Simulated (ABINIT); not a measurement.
# A GW chain in ABINIT: ZrSe2 (P-3m1), part 2 of 3

Aim: the G0W0 gap of ZrSe2 (P-3m1) on PBE, step by step.

ABINIT 10.8.3; PBE and many-body steps on it, plane waves. Known limits of the many-body steps: not at the basis limit; mesh may overstate the screening; no spin-orbit coupling; coarse k mesh.

So far. Step 2 (Ground state): The gap is indirect, with the least direct gap 0.83 eV higher.

## 3. Bands along the symmetry lines

Level of this step: DFT, PBE, plane waves, norm-conserving pseudopotentials (ABINIT).

The cheap functional maps the bands first; the places of the edges decide which points the dearer methods must see.

run.abi

```
acell 3*1.0 Angstrom
rprim 
  3.765999999623 0.000000000087 0.000000000000
  -1.882999999887 3.261451670282 0.000000000000
  0.000000000000 0.000000000000 6.150000000000
ntypat 2
znucl 40 34
natom 3
typat 1 2 2
xred 
  -0.000000000000 -0.000000000000 0.000000000000
  0.666666666667 0.333333333333 0.741954167627
  0.333333333333 0.666666666667 0.258045832373
pp_dirpath "pseudos"
pseudos "Zr.upf, Se.upf"
ecut 48
iscf -2
irdden 1
kptopt 0
nkpt 75
kpt 
  0.00000000 0.00000000 0.00000000
  0.06250000 0.00000000 0.00000000
  0.12500000 0.00000000 0.00000000
  0.18750000 0.00000000 0.00000000
  0.25000000 0.00000000 0.00000000
  0.31250000 0.00000000 0.00000000
  0.37500000 0.00000000 0.00000000
  0.43750000 0.00000000 0.00000000
  0.50000000 0.00000000 0.00000000
  0.47916667 0.04166667 0.00000000
  0.45833333 0.08333333 0.00000000
  0.43750000 0.12500000 0.00000000
  0.41666666 0.16666666 0.00000000
  0.39583333 0.20833333 0.00000000
  0.37500000 0.25000000 0.00000000
  0.35416666 0.29166666 0.00000000
  0.33333333 0.33333333 0.00000000
  0.29166666 0.29166666 0.00000000
  0.25000000 0.25000000 0.00000000
  0.20833333 0.20833333 0.00000000
  0.16666666 0.16666666 0.00000000
  0.12500000 0.12500000 0.00000000
  0.08333333 0.08333333 0.00000000
  0.04166667 0.04166667 0.00000000
  0.00000000 0.00000000 0.00000000
  0.00000000 0.00000000 0.06250000
  0.00000000 0.00000000 0.12500000
  0.00000000 0.00000000 0.18750000
  0.00000000 0.00000000 0.25000000
  0.00000000 0.00000000 0.31250000
  0.00000000 0.00000000 0.37500000
  0.00000000 0.00000000 0.43750000
  0.00000000 0.00000000 0.50000000
  0.06250000 0.00000000 0.50000000
  0.12500000 0.00000000 0.50000000
  0.18750000 0.00000000 0.50000000
  0.25000000 0.00000000 0.50000000
  0.31250000 0.00000000 0.50000000
  0.37500000 0.00000000 0.50000000
  0.43750000 0.00000000 0.50000000
  0.50000000 0.00000000 0.50000000
  0.47916667 0.04166667 0.50000000
  0.45833333 0.08333333 0.50000000
  0.43750000 0.12500000 0.50000000
  0.41666666 0.16666666 0.50000000
  0.39583333 0.20833333 0.50000000
  0.37500000 0.25000000 0.50000000
  0.35416666 0.29166666 0.50000000
  0.33333333 0.33333333 0.50000000
  0.29166666 0.29166666 0.50000000
  0.25000000 0.25000000 0.50000000
  0.20833333 0.20833333 0.50000000
  0.16666666 0.16666666 0.50000000
  0.12500000 0.12500000 0.50000000
  0.08333333 0.08333333 0.50000000
  0.04166667 0.04166667 0.50000000
  0.00000000 0.00000000 0.50000000
  0.50000000 0.00000000 0.50000000
  0.50000000 0.00000000 0.43750000
  0.50000000 0.00000000 0.37500000
  0.50000000 0.00000000 0.31250000
  0.50000000 0.00000000 0.25000000
  0.50000000 0.00000000 0.18750000
  0.50000000 0.00000000 0.12500000
  0.50000000 0.00000000 0.06250000
  0.50000000 -0.00000000 0.00000000
  0.33333333 0.33333333 0.50000000
  0.33333333 0.33333333 0.43750000
  0.33333333 0.33333333 0.37500000
  0.33333333 0.33333333 0.31250000
  0.33333333 0.33333333 0.25000000
  0.33333333 0.33333333 0.18750000
  0.33333333 0.33333333 0.12500000
  0.33333333 0.33333333 0.06250000
  0.33333333 0.33333333 0.00000000
istwfk *1
nband 37
nbdbuf 2
tolwfr 1e-08
nstep 40
prtwf 0
prtvol 0
indata_prefix "in"
outdata_prefix "out"
tmpdata_prefix "tmp"
```

Run with:

```sh
> OMP_NUM_THREADS=1 mpirun -n 4 abinit run.abi > log
```

Numbers of over 12 decimals in the logs are rounded to 6 here.

Output:

```text
.Version 10.8.3 of ABINIT. v10.8.2 released Aug 2026.

 Symmetries : space group P-3 m 1 (#164); Bravais hP (primitive hexag.)
[... echo of the input left out ...]
== DATASET  1 ==================================================================
-   mpi_nproc: 4, omp_nthreads: 1 (-1 if OMP is not activated)

--- !DatasetInfo
iteration_state: {dtset: 1, }
dimensions: {natom: 3, nkpt: 75, mband: 37, nsppol: 1, nspinor: 1, nspden: 1, mpw: 8126, }
cutoff_energies: {ecut:  48.0, pawecutdg:  -1.0, }
electrons: {nelect:   6.00000000E+01, charge:   0.00000000E+00, occopt:   1.00000000E+00, tsmear:   1.00000000E-02, }

 Real(R)+Recip(G) space primitive vectors, cartesian coordinates (Bohr,Bohr^-1):
 R(1)=  7.1167086  0.0000000  0.0000000  G(1)=  0.1405144  0.0811260  0.0000000
 R(2)= -3.5583543  6.1632504  0.0000000  G(2)=  0.0000000  0.1622520  0.0000000
 R(3)=  0.0000000  0.0000000 11.6218157  G(3)=  0.0000000  0.0000000  0.0860451
 Unit cell volume ucvol=  5.0975674E+02 bohr^3
 Angles (23,13,12)=  9.00000000E+01  9.00000000E+01  1.20000000E+02 degrees

 getcut: wavevector=  0.0000  0.0000  0.0000  ngfft=  48  48  75
         ecut(hartree)=     48.000   => boxcut(ratio)=   2.04161

--- Pseudopotential description ------------------------------------------------
- Zr Generated using ONCVPSP code by D. R. Hamann
- 40.00000  12.00000  171031                  znucl, zion, pspdat
12 -101130 2 -1 1622                          pspcod,pspxc,lmax,lloc,mmax
     nproj     2     2     2
  pspatm : epsatm=   18.79874225
         --- l  ekb(1:nproj) -->
             0   10.621766    0.898805
             1    5.849837    0.750341
             2    1.531478    0.503023
 pspatm: atomic psp has been read  and splines computed

- Se Generated using ONCVPSP code by D. R. Hamann
- 34.00000  24.00000  171031                  znucl, zion, pspdat
12 -101130 2 -1 1214                          pspcod,pspxc,lmax,lloc,mmax
     nproj     2     2     2
  pspatm : epsatm=   25.39064422
         --- l  ekb(1:nproj) -->
[...]
pspatm: atomic psp has been read  and splines computed

--------------------------------------------------------------------------------

================================================================================
 prteigrs : about to open file out_EIG
 Non-SCF case, kpt    1 (  0.00000  0.00000  0.00000), residuals and eigenvalues=
  5.43E-09  2.17E-09  7.51E-09  1.82E-09  2.26E-09  2.73E-09  2.17E-09  5.21E-09
  8.84E-09  6.71E-09  4.98E-09  4.60E-09  5.17E-09  2.71E-09  3.51E-09  3.05E-09
  2.28E-09  4.87E-09  6.27E-09  1.12E-09  4.64E-09  6.98E-09  3.52E-09  9.08E-09
[...]
3.34E-09  5.65E-09  4.84E-09  2.52E-09  7.61E-09
 -7.3896E+00 -7.3896E+00 -5.1655E+00 -5.1655E+00 -5.1653E+00 -5.1653E+00
 -5.1653E+00 -5.1653E+00 -1.5900E+00 -1.4970E+00 -1.4970E+00 -1.4970E+00
 -1.4970E+00 -1.4968E+00 -1.4968E+00 -1.4966E+00 -1.4966E+00 -1.4966E+00
[...]
4.5673E-01
[...]
Non-SCF case, kpt   74 (  0.33333  0.33333  0.06250), residuals and eigenvalues=
[...]
5.5515E-01
 Non-SCF case, kpt   75 (  0.33333  0.33333  0.00000), residuals and eigenvalues=
[...]
8.9117E-02  9.6399E-02  9.6399E-02  1.4202E-01  1.4202E-01  1.6396E-01
  2.9505E-01  3.2476E-01  3.2476E-01  3.7694E-01  3.7694E-01  4.6261E-01
  5.5694E-01

--- !ResultsGS
iteration_state: {dtset: 1, }
comment   : Summary of ground state results
lattice_vectors:
- [  7.1167086,   0.0000000,   0.0000000, ]
- [ -3.5583543,   6.1632504,   0.0000000, ]
- [  0.0000000,   0.0000000,  11.6218157, ]
lattice_lengths: [   7.11671,    7.11671,   11.62182, ]
lattice_angles: [ 90.000,  90.000, 120.000, ] # degrees, (23, 13, 12)
lattice_volume:   5.0975674E+02
convergence: {deltae:  0.000E+00, res2:  0.000E+00, residm:  9.999E-09, diffor:  0.000E+00, }
etotal    :  -7.27292537E+02
entropy   :   0.00000000E+00
fermie    :   2.30515940E-01
cartesian_stress_tensor: null
pressure_GPa: null
xred      :
- [  0.0000E+00,   0.0000E+00,   0.0000E+00, Zr]
- [  6.6667E-01,   3.3333E-01,   7.4195E-01, Se]
- [  3.3333E-01,   6.6667E-01,   2.5805E-01, Se]
cartesian_forces: null
force_length_stats: {min: null, max: null, mean: null, }

 Integrated electronic density in atomic spheres:
 ------------------------------------------------
 Atom  Sphere_radius  Integrated_density
[...]
================================================================================

 ----iterations are completed or convergence reached----

 Mean square residual over all n,k,spin=   44.380E-10; max=  99.989E-10
 reduced coordinates (array xred) for    3 atoms
[...]
0.666666666667      0.333333333333      0.741954167627
       0.333333333333      0.666666666667      0.258045832373

 cartesian coordinates (angstrom) at end:
    1      0.000000     0.000000     0.000000
    2      1.883000     1.087151     4.563018
    3     -5.033e-11     2.174301     1.586982
 length scales=  1.889726125908  1.889726125908  1.889726125908 bohr
              =  1.000000000000  1.000000000000  1.000000000000 angstroms
 prteigrs : about to open file out_EIG
 Eigenvalues (hartree) for nkpt=  75  k points:
 kpt#   1, nband= 37, wtk=  1.00000, kpt=  0.0000  0.0000  0.0000 (reduced coord)
[...]
kpt#   2, nband= 37, wtk=  1.00000, kpt=  0.0625  0.0000  0.0000 (reduced coord)
[...]
kpt#   3, nband= 37, wtk=  1.00000, kpt=  0.1250  0.0000  0.0000 (reduced coord)
[...]
kpt#  74, nband= 37, wtk=  1.00000, kpt=  0.3333  0.3333  0.0625 (reduced coord)
[...]
0.32386    0.37824    0.37824    0.46410    0.55515
 kpt#  75, nband= 37, wtk=  1.00000, kpt=  0.3333  0.3333  0.0000 (reduced coord)
[...]
-1.49659   -1.49659   -1.49658   -0.78398   -0.78398   -0.78143   -0.21320   -0.21320
   0.08912    0.09640    0.09640    0.14202    0.14202    0.16396    0.29505    0.32476
   0.32476    0.37694    0.37694    0.46261    0.55694

== END DATASET(S) ==============================================================
================================================================================

 -outvars: echo values of variables after computation  --------
            nband          37
             nkpt          75
          spgroup         164
 [... the other variables as echoed above ...]

 Calculation completed.
```

Run time: 1.8 min. Hardware: 4 MPI ranks of Arm Neoverse V1, shared host; peak memory 0.64 GiB; 7.4 min of CPU time.

This step gave:

- gap: 0.1937 eV
- k of the valence top: 0, 0, 0
- k of the conduction bottom: 0.5, 0, 0.5
- least direct gap: 1.023 eV

The gap is 0.194 eV, as in the run before at this level.

Electronic bands along the path, in eV, zero at the top of the highest filled band:

| point | band 27 | band 28 | band 29 | band 30 | band 31 | band 32 | band 33 | band 34 |
| --- | --- | --- | --- | --- | --- | --- | --- | --- |
| Γ | -2.66 | -0.03 | -0.03 | 0.00 | 1.02 | 1.02 | 1.38 | 4.13 |
| M | -2.80 | -2.49 | -2.30 | -1.39 | 0.41 | 2.54 | 2.93 | 4.72 |
| K | -3.65 | -2.41 | -2.41 | -1.81 | 1.76 | 2.56 | 2.56 | 3.98 |
| Γ | -2.66 | -0.03 | -0.03 | 0.00 | 1.02 | 1.02 | 1.38 | 4.13 |
| A | -2.60 | -2.28 | -0.24 | -0.24 | 0.99 | 0.99 | 1.83 | 4.59 |
| L | -2.70 | -2.65 | -1.01 | -1.00 | 0.19 | 2.54 | 2.91 | 4.31 |
| H | -3.38 | -2.54 | -2.10 | -2.10 | 1.81 | 2.08 | 2.08 | 4.89 |
| A | -2.60 | -2.28 | -0.24 | -0.24 | 0.99 | 0.99 | 1.83 | 4.59 |
| jump to L | -2.70 | -2.65 | -1.01 | -1.00 | 0.19 | 2.54 | 2.91 | 4.31 |
| M | -2.80 | -2.49 | -2.30 | -1.39 | 0.41 | 2.54 | 2.93 | 4.72 |
| jump to H | -3.38 | -2.54 | -2.10 | -2.10 | 1.81 | 2.08 | 2.08 | 4.89 |
| K | -3.65 | -2.41 | -2.41 | -1.81 | 1.76 | 2.56 | 2.56 | 3.98 |

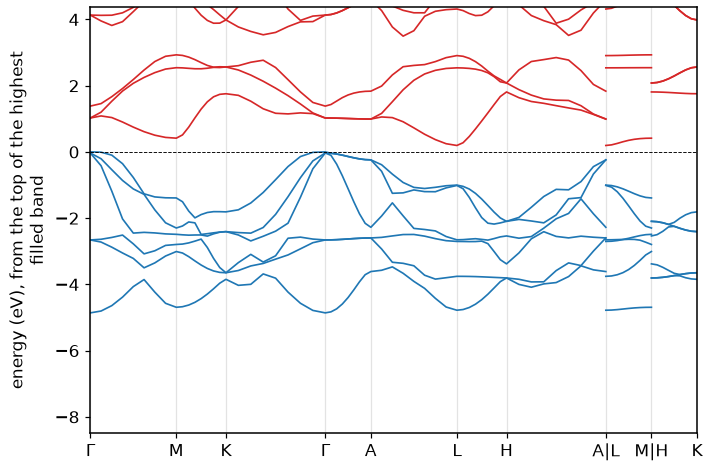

Electronic bands along the path; lines of filled and empty bands in two colours.

## 4. Empty states on the mesh, 3×3×2 mesh, 166 bands

The sums over transitions need many empty states on a uniform mesh; this step solves for them.

run.abi

```
acell 3*1.0 Angstrom
rprim 
  3.765999999623 0.000000000087 0.000000000000
  -1.882999999887 3.261451670282 0.000000000000
  0.000000000000 0.000000000000 6.150000000000
ntypat 2
znucl 40 34
natom 3
typat 1 2 2
xred 
  -0.000000000000 -0.000000000000 0.000000000000
  0.666666666667 0.333333333333 0.741954167627
  0.333333333333 0.666666666667 0.258045832373
pp_dirpath "pseudos"
pseudos "Zr.upf, Se.upf"
ecut 48
ngkpt 3 3 2
nshiftk 1
shiftk 0 0 0
kptopt 1
chksymbreak 0
iscf -2
irdden 1
istwfk *1
nband 166
nbdbuf 14
tolwfr 1e-09
nstep 60
prtvol 0
indata_prefix "in"
outdata_prefix "out"
tmpdata_prefix "tmp"
```

Output:

```text
.Version 10.8.3 of ABINIT. v10.8.2 released Aug 2026.

 Symmetries : space group P-3 m 1 (#164); Bravais hP (primitive hexag.)
[... echo of the input left out ...]
== DATASET  1 ==================================================================
-   mpi_nproc: 4, omp_nthreads: 1 (-1 if OMP is not activated)

--- !DatasetInfo
iteration_state: {dtset: 1, }
dimensions: {natom: 3, nkpt: 6, mband: 166, nsppol: 1, nspinor: 1, nspden: 1, mpw: 8104, }
cutoff_energies: {ecut:  48.0, pawecutdg:  -1.0, }
electrons: {nelect:   6.00000000E+01, charge:   0.00000000E+00, occopt:   1.00000000E+00, tsmear:   1.00000000E-02, }

 Real(R)+Recip(G) space primitive vectors, cartesian coordinates (Bohr,Bohr^-1):
 R(1)=  7.1167086  0.0000000  0.0000000  G(1)=  0.1405144  0.0811260  0.0000000
 R(2)= -3.5583543  6.1632504  0.0000000  G(2)=  0.0000000  0.1622520  0.0000000
 R(3)=  0.0000000  0.0000000 11.6218157  G(3)=  0.0000000  0.0000000  0.0860451
 Unit cell volume ucvol=  5.0975674E+02 bohr^3
 Angles (23,13,12)=  9.00000000E+01  9.00000000E+01  1.20000000E+02 degrees

 getcut: wavevector=  0.0000  0.0000  0.0000  ngfft=  48  48  75
         ecut(hartree)=     48.000   => boxcut(ratio)=   2.04161

--- Pseudopotential description ------------------------------------------------
- Zr Generated using ONCVPSP code by D. R. Hamann
- 40.00000  12.00000  171031                  znucl, zion, pspdat
12 -101130 2 -1 1622                          pspcod,pspxc,lmax,lloc,mmax
     nproj     2     2     2
  pspatm : epsatm=   18.79874225
         --- l  ekb(1:nproj) -->
             0   10.621766    0.898805
             1    5.849837    0.750341
             2    1.531478    0.503023
 pspatm: atomic psp has been read  and splines computed

- Se Generated using ONCVPSP code by D. R. Hamann
- 34.00000  24.00000  171031                  znucl, zion, pspdat
12 -101130 2 -1 1214                          pspcod,pspxc,lmax,lloc,mmax
     nproj     2     2     2
  pspatm : epsatm=   25.39064422
         --- l  ekb(1:nproj) -->
[...]
pspatm: atomic psp has been read  and splines computed

--------------------------------------------------------------------------------

================================================================================
 prteigrs : about to open file out_EIG
 Non-SCF case, kpt    1 (  0.00000  0.00000  0.00000), residuals and eigenvalues=
  1.98E-10  1.89E-10  4.11E-10  3.84E-10  4.04E-10  3.13E-10  2.75E-10  4.42E-10
  1.76E-10  9.64E-11  7.24E-11  7.62E-11  6.81E-11  7.36E-11  1.64E-10  8.98E-11
  8.97E-11  6.82E-11  8.89E-11  1.13E-10  1.91E-10  2.23E-10  5.10E-10  6.16E-10
[...]
1.70E-08  2.02E-08  4.96E-06  5.66E-06  2.96E-05  4.99E-04
 -7.3896E+00 -7.3896E+00 -5.1655E+00 -5.1655E+00 -5.1653E+00 -5.1653E+00
 -5.1653E+00 -5.1653E+00 -1.5900E+00 -1.4970E+00 -1.4970E+00 -1.4970E+00
[...]
2.9151E+00  2.9151E+00  2.9344E+00  2.9344E+00  2.9522E+00  2.9522E+00
  3.0266E+00  3.0351E+00  3.0672E+00  3.1631E+00
 prteigrs : prtvol=0 or 1, do not print more k-points.

--- !ResultsGS
iteration_state: {dtset: 1, }
comment   : Summary of ground state results
lattice_vectors:
- [  7.1167086,   0.0000000,   0.0000000, ]
- [ -3.5583543,   6.1632504,   0.0000000, ]
- [  0.0000000,   0.0000000,  11.6218157, ]
lattice_lengths: [   7.11671,    7.11671,   11.62182, ]
lattice_angles: [ 90.000,  90.000, 120.000, ] # degrees, (23, 13, 12)
lattice_volume:   5.0975674E+02
convergence: {deltae:  0.000E+00, res2:  0.000E+00, residm:  9.990E-10, diffor:  0.000E+00, }
etotal    :  -7.27292537E+02
entropy   :   0.00000000E+00
fermie    :   2.30515940E-01
cartesian_stress_tensor: null
pressure_GPa: null
xred      :
- [  0.0000E+00,   0.0000E+00,   0.0000E+00, Zr]
- [  6.6667E-01,   3.3333E-01,   7.4195E-01, Se]
- [  3.3333E-01,   6.6667E-01,   2.5805E-01, Se]
cartesian_forces: null
force_length_stats: {min: null, max: null, mean: null, }

 Integrated electronic density in atomic spheres:
 ------------------------------------------------
 Atom  Sphere_radius  Integrated_density
[...]
================================================================================

 ----iterations are completed or convergence reached----

 Mean square residual over all n,k,spin=   44.001E-11; max=  99.897E-11
 reduced coordinates (array xred) for    3 atoms
[...]
0.666666666667      0.333333333333      0.741954167627
       0.333333333333      0.666666666667      0.258045832373

 cartesian coordinates (angstrom) at end:
    1      0.000000     0.000000     0.000000
    2      1.883000     1.087151     4.563018
    3     -5.033e-11     2.174301     1.586982
 length scales=  1.889726125908  1.889726125908  1.889726125908 bohr
              =  1.000000000000  1.000000000000  1.000000000000 angstroms
 prteigrs : about to open file out_EIG
 Eigenvalues (hartree) for nkpt=   6  k points:
 kpt#   1, nband=166, wtk=  0.05556, kpt=  0.0000  0.0000  0.0000 (reduced coord)
[...]
2.65381    2.67170    2.73184    2.77354    2.77354    2.79454    2.79543    2.85045
   2.85045    2.87052    2.87052    2.91106    2.91512    2.91512    2.93444    2.93444
   2.95220    2.95220    3.02661    3.03509    3.06715    3.16307
 prteigrs : prtvol=0 or 1, do not print more k-points.

== END DATASET(S) ==============================================================
================================================================================

 -outvars: echo values of variables after computation  --------
            nband         166
             nkpt           6
          spgroup         164
 [... the other variables as echoed above ...]

 Calculation completed.
```

Wall time 1.7 min (4 MPI ranks); peak memory 0.47 GiB.

This step gave:

```
gap                                                           : 0.4748 eV
k of the valence top                                          : 0, 0, 0
k of the conduction bottom                                    : 0.3333, 0, 0.5
least direct gap                                              : 1.023 eV
k points computed                                             : 6
lowest point of the top converged band, above the valence top : 70.7295 eV
```

On this mesh the gap is 0.475 eV. The earlier step found 0.194 eV, so this mesh misses an edge.

(Part 2 of 3 ends here.)

[Paths, hosts, dates, memory and timing lines, banners, echoed tables and standing remarks are left out of the program output.]

[Logs are printed without paths, hosts, clocks, repeated set-up lines and the standing remarks that a program may print on its own settings, such as how far it seeks lower states.]

[Runs of the session that timed out or met a known fault of the program may be left out.]

[Hosts, paths, dates, database ids (printed as entryN), source tags and the programs' standing remarks are cut or masked in the printed files.]

[G0W0 gaps are taken among the corrected bands and points alone; a level outside them can change the order at an edge.]

[Where the unnamed code stands beside ABINIT at settings called matched, ABINIT's density can come from a denser mesh and the files from another edition; pairs whose starting gaps differed by over 0.03 eV were left out, so agreement reads better than it is.]
